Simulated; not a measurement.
# Two runs on C

System: C (P6₃/mmc, 4 atoms in the cell).
Method of the first run: DFT PBE, scalar-relativistic, plane waves, PAW, PAW set soft_1, no spin polarisation.

The structure derives from an entry of the Crystallography Open Database. Text and figures count atoms from 1; the logs count them from 0 in places.

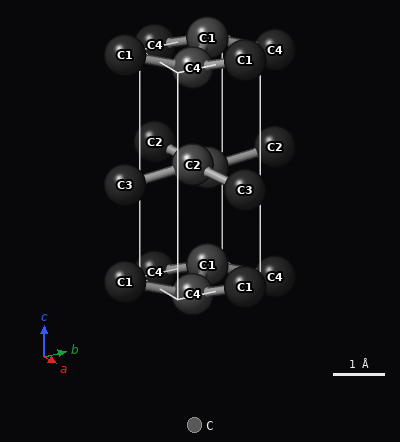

Fig. 1: The input geometry (ball-and-stick view of the cell of the calculation, seen slightly off an axis; neighbours outside the cell are drawn fainter; atoms are numbered from 1 in the order of the input). Near neighbours in the crystal (not all of them lie inside the picture): C has 3 C at 1.43 Å.

## Input, the first run
```yaml
crystal:
  lattice:
    - [2.4113902027, 0.0, 0.0]
    - [-1.2056951013, 2.088325174, 0.0]
    - [0.0, 0.0, 4.5351015542]
  atoms:
    - { symbol: C, position: [0.3333333333, 0.6666666667, 0.0361782557] }
    - { symbol: C, position: [0.6666666667, 0.3333333333, 0.5361782557] }
    - { symbol: C, position: [0.3333333333, 0.6666666667, 0.4638217443] }
    - { symbol: C, position: [0.6666666667, 0.3333333333, 0.9638217443] }
basis:
  ecutwfc: 520.0
kpoints:
  mp_grid: { grid: [12, 12, 6] }
hamiltonian:
  xc: pbe
  pseudopotentials: { kind: paw, paw: { folder: soft_1 } }
scf:
  occupations: { method: gaussian, width: 0.05 }
output:
  forces: true
  stress: true
  eigenvalues: true
```

Command:
```bash
dft run input.yaml --threads 1 --pin off --max-ram 2048MiB --backend cpu --events-out ev --progress --plain --runs-dir out
```

Hardware: 1 thread of Intel Xeon (Granite Rapids), 64 GiB of memory available, shared host.

## Output, shortened to warnings, some set-up lines, iterations and results (the first run)
```
Basis set: ecut = 520 eV, 647 PW (Γ), exchange–correlation on 36×36×72 points (8 copies of the dense FFT grid, shifted against one another)
Symmetry: 24 space group operations
k-points: 76 of 864
Initial density: superposition of atomic densities (chi_scale 0.1, normalization cell)
[...]
SCF iter   1: F=—  HF=-1003.348783 eV  |F-HF|=—  |Δ(HF+E_count)|=         —  Δρ=1.57e-1  dr2=4.00e0  ethr=3.10e-3  ⟨swp⟩=5.2  Hψ=4915  notcnv=0
SCF iter   2: F=—  HF=-1001.924721 eV  |F-HF|=—  |Δ(HF+E_count)|=    1.42e0  Δρ=6.28e-2  dr2=5.68e-1  ethr=3.10e-3  ⟨swp⟩=2.1  Hψ=2397  notcnv=0
SCF iter   3: F=—  HF=-1001.755410 eV  |F-HF|=—  |Δ(HF+E_count)|=   1.69e-1  Δρ=6.11e-3  dr2=3.03e-3  ethr=3.10e-3  ⟨swp⟩=2.3  Hψ=1847  notcnv=0
SCF iter   4: F=—  HF=-1001.756795 eV  |F-HF|=—  |Δ(HF+E_count)|=   1.39e-3  Δρ=2.72e-4  dr2=5.43e-6  ethr=1.89e-5  ⟨swp⟩=2.4  Hψ=2079  notcnv=0
SCF iter   5: F=—  HF=-1001.756809 eV  |F-HF|=—  |Δ(HF+E_count)|=   1.37e-5  Δρ=4.90e-5  dr2=1.88e-7  ethr=3.39e-8  ⟨swp⟩=2.0  Hψ=1519  notcnv=0
SCF iter   6: F=-1001.756809 eV  HF=-1001.756809 eV  |F-HF|=3.35e-9  |Δ(HF+E_count)|=   3.40e-7  Δρ=5.78e-6  dr2=3.17e-9  ethr=6.25e-10  ⟨swp⟩=5.9  Hψ=4711  notcnv=0
SCF 1 converged in 6 iterations: F = -1001.756809 eV  dr2 = 3.17e-9
SCF converged after 6 iterations
Free energy (F): -1001.756809 eV
Harris-Foulkes:  -1001.756809 eV  (|F-HF|=3.35e-9)
Internal energy: -1001.756809 eV  (E = F + TS)
E sigma→0 (E₀):  -1001.756809 eV
Fermi energy:    14.442235 eV
--- Per-component energies (eV) ---
  E_band       = 61.835858
  E_kinetic    = 365.906093
  E_local      = -258.900967  (includes V_loc(G=0)·N_el)
  E_nonlocal   = 94.619325
  E_hartree    = 64.594496
  E_xc         = -192.006503
  E_vxc        = -237.126512  (∫ρ·V_xc dr)
  E_paw        = -400.807969  (= ΣΔE_a)
  E_vpaw       = -31.850806  (= ΣTr[D̂ρ^β])
  E_aug_tail   = 0.000001  (compensation charges beyond the density's cutoff)
  E_ewald      = -675.161285
  E_smearing   = -0.000000  (= −TS)
  E_closure    = 0.000000  (closes the sum)
  Σ components = -1001.756809   (vs F -1001.756809, Δ=0.00e0)
--- Forces (eV/Å), atoms counted from 1 ---
  atom   1  C      0.00000000    -0.00000000     1.59139475
  atom   2  C      0.00000000     0.00000000     1.59139475
  atom   3  C      0.00000000    -0.00000000    -1.59139475
  atom   4  C     -0.00000000     0.00000000    -1.59139475
  max |Σ_I F_I| component: 1.57e-16 eV/Å
--- Stress (GPa, compression-positive) ---
       57.065809      -0.000000       0.000000
       -0.000000      57.065809       0.000000
        0.000000       0.000000       5.731944
  P = ⅓ Tr σ = 39.9545 GPa (399.545 kbar)
```

For the second run the input was changed thus:
```diff
-    - [2.4113902027, 0.0, 0.0]
-    - [-1.2056951013, 2.088325174, 0.0]
-    - [0.0, 0.0, 4.5351015542]
+    - [2.4495353774, 0.0, 0.0]
+    - [-1.2247676887, 2.1213598643, 0.0]
+    - [0.0, 0.0, 4.3949563742]
```

Predict how the results change.

With the same functional and potentials, the second run lies 38.8 meV per atom lower. The gap on the mesh goes from 0.34 to 0.17 eV. The pressure goes from 39.95 to 28.06 GPa. The largest force goes from 1.591 to 2.867 eV/Å. The number of SCF iterations is the same. The plane waves at Γ go from 647 to 635.

## Output, shortened to warnings, some set-up lines, iterations and results (the second run)
```
Basis set: ecut = 520 eV, 635 PW (Γ), exchange–correlation on 40×40×72 points (8 copies of the dense FFT grid, shifted against one another)
Symmetry: 24 space group operations
k-points: 76 of 864
Initial density: superposition of atomic densities (chi_scale 0.1, normalization cell)
[...]
SCF iter   1: F=—  HF=-1003.307810 eV  |F-HF|=—  |Δ(HF+E_count)|=         —  Δρ=1.50e-1  dr2=3.62e0  ethr=3.10e-3  ⟨swp⟩=5.2  Hψ=4893  notcnv=0
SCF iter   2: F=—  HF=-1002.445417 eV  |F-HF|=—  |Δ(HF+E_count)|=   8.62e-1  Δρ=9.03e-2  dr2=1.41e0  ethr=3.10e-3  ⟨swp⟩=2.9  Hψ=2370  notcnv=0
SCF iter   3: F=—  HF=-1001.904183 eV  |F-HF|=—  |Δ(HF+E_count)|=   5.41e-1  Δρ=7.09e-3  dr2=4.36e-3  ethr=3.10e-3  ⟨swp⟩=2.2  Hψ=1872  notcnv=0
SCF iter   4: F=—  HF=-1001.911826 eV  |F-HF|=—  |Δ(HF+E_count)|=   7.64e-3  Δρ=4.24e-4  dr2=3.11e-5  ethr=2.73e-5  ⟨swp⟩=2.1  Hψ=2369  notcnv=0
SCF iter   5: F=—  HF=-1001.911837 eV  |F-HF|=—  |Δ(HF+E_count)|=   1.06e-5  Δρ=3.40e-5  dr2=2.05e-7  ethr=1.94e-7  ⟨swp⟩=2.2  Hψ=1482  notcnv=0
SCF iter   6: F=-1001.911837 eV  HF=-1001.911837 eV  |F-HF|=4.98e-9  |Δ(HF+E_count)|=   1.40e-7  Δρ=5.17e-6  dr2=3.04e-9  ethr=6.25e-10  ⟨swp⟩=6.0  Hψ=4656  notcnv=0
SCF 1 converged in 6 iterations: F = -1001.911837 eV  dr2 = 3.04e-9
SCF converged after 6 iterations
Free energy (F): -1001.911837 eV
Harris-Foulkes:  -1001.911837 eV  (|F-HF|=4.98e-9)
Internal energy: -1001.911794 eV  (E = F + TS)
E sigma→0 (E₀):  -1001.911815 eV
Entropy (-TS):   -0.000043 eV (-0.011 meV/atom)
Fermi energy:    15.050145 eV
--- Per-component energies (eV) ---
  E_band       = 63.914526
  E_kinetic    = 363.461619
  E_local      = -246.328745  (includes V_loc(G=0)·N_el)
  E_nonlocal   = 93.795684
  E_hartree    = 60.468585
  E_xc         = -191.490551
  E_vxc        = -236.483320  (∫ρ·V_xc dr)
  E_paw        = -400.478017  (= ΣΔE_a)
  E_vpaw       = -31.467554  (= ΣTr[D̂ρ^β])
  E_aug_tail   = 0.000002  (compensation charges beyond the density's cutoff)
  E_ewald      = -681.340371
  E_smearing   = -0.000043  (= −TS)
  E_closure    = 0.000000  (closes the sum)
  Σ components = -1001.911837   (vs F -1001.911837, Δ=0.00e0)
--- Forces (eV/Å), atoms counted from 1 ---
  atom   1  C      0.00000000     0.00000000     2.86680811
  atom   2  C     -0.00000000    -0.00000000     2.86680811
  atom   3  C      0.00000000     0.00000000    -2.86680811
  atom   4  C      0.00000000    -0.00000000    -2.86680811
  max |Σ_I F_I| component: 1.48e-16 eV/Å
--- Stress (GPa, compression-positive) ---
       35.651789      -0.000000      -0.000000
       -0.000000      35.651789      -0.000000
       -0.000000      -0.000000      12.885278
  P = ⅓ Tr σ = 28.0630 GPa (280.630 kbar)
```

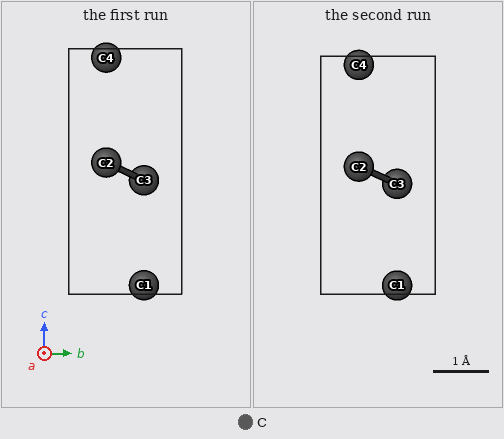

Fig. 2: The two input geometries at one scale (ball-and-stick view of the cell of the calculation, along the a axis). The atoms keep their places relative to the cell (all moves are under 0.005 Å). The drawn cell changes at constant volume: a = b 2.411 → 2.450 Å (+1.6 %), c 4.535 → 4.395 Å (−3.1 %). Among the contacts that change: C1–C4 1.430 → 1.450 Å.

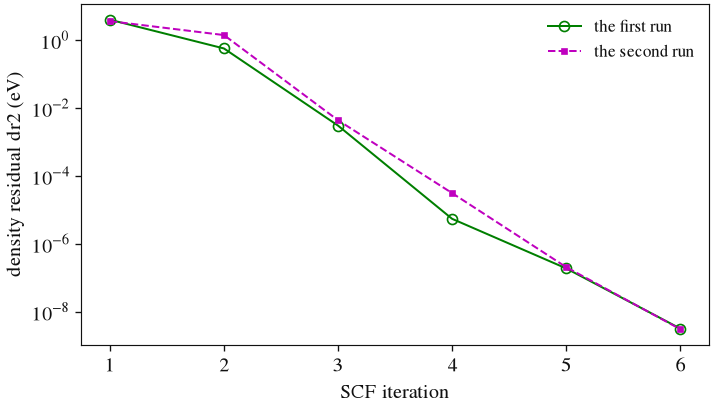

Fig. 3: Convergence of the two runs: density residual dr2 against the SCF iteration. The first run takes 6 iterations in all, and the second run takes 6.

## The two runs side by side

```tsv
quantity	the first run	the second run
outcome	converged	converged
free energy per atom (eV)	−250.4392	−250.4780
gap on the mesh (eV)	0.34	0.17
pressure (GPa)	39.95	28.06
largest force (eV/Å)	1.591	2.867
SCF iterations	6	6
irreducible k-points	76	76
plane waves at Γ	647	635
wall time (shared host)	0.86 s	0.84 s
```
